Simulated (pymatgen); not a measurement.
# Simulated neutron powder pattern of YOs₂

YOs₂ (space group P6₃/mmc, No. 194), a = 5.278 Å and c = 8.931 Å (computed by DFT). This is a computed pattern, not a measured one: kinematic neutron intensities for neutrons of 1.622 Å from 0° to 65°, with the atoms at rest, nuclear scattering alone. Lines under 0.5 % of the strongest are left out.

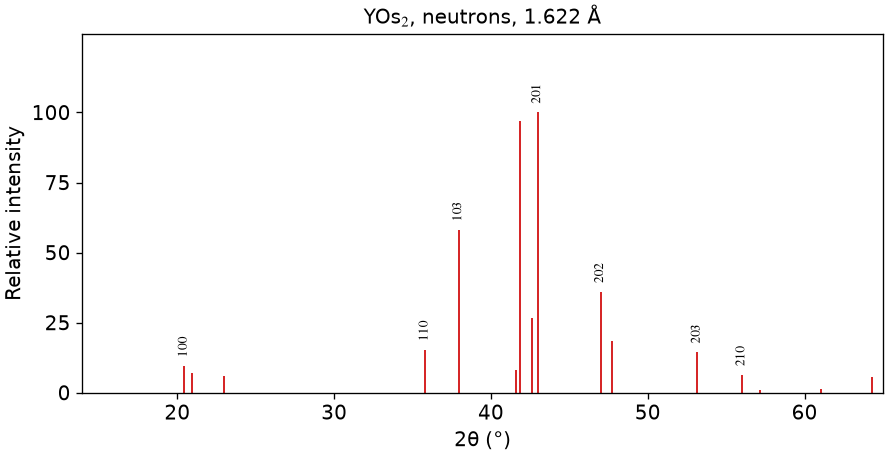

The strongest line is (201) at 2θ = 42.98°, which by Bragg's law belongs to a spacing of 2.214 Å. The next strongest, (112) at 41.83°, reaches 97 % of it. Towards low angles the pattern ends with (100) at 20.44°, from planes 4.571 Å apart. (201) gathers 12 equivalent planes, which helps it to its height in a powder. The lines (002) and (004) are orders of reflection by the same planes, stacked along the long c axis.

The nine strongest lines:

| 2θ (°) | d (Å) | hkl | planes | relative intensity |
| --- | --- | --- | --- | --- |
| 20.44 | 4.571 | 100 | 6 | 10 |
| 35.80 | 2.639 | 110 | 6 | 15 |
| 37.94 | 2.495 | 103 | 12 | 58 |
| 41.83 | 2.272 | 112 | 12 | 97 |
| 42.60 | 2.233 | 004 | 2 | 27 |
| 42.98 | 2.214 | 201 | 12 | 100 |
| 46.99 | 2.034 | 202 | 12 | 36 |
| 47.69 | 2.006 | 104 | 12 | 19 |
| 53.15 | 1.813 | 203 | 12 | 14 |

The run (pymatgen, neutron powder pattern, YOs2) took 1.2 s on 1 thread of Arm Neoverse V2, shared host.
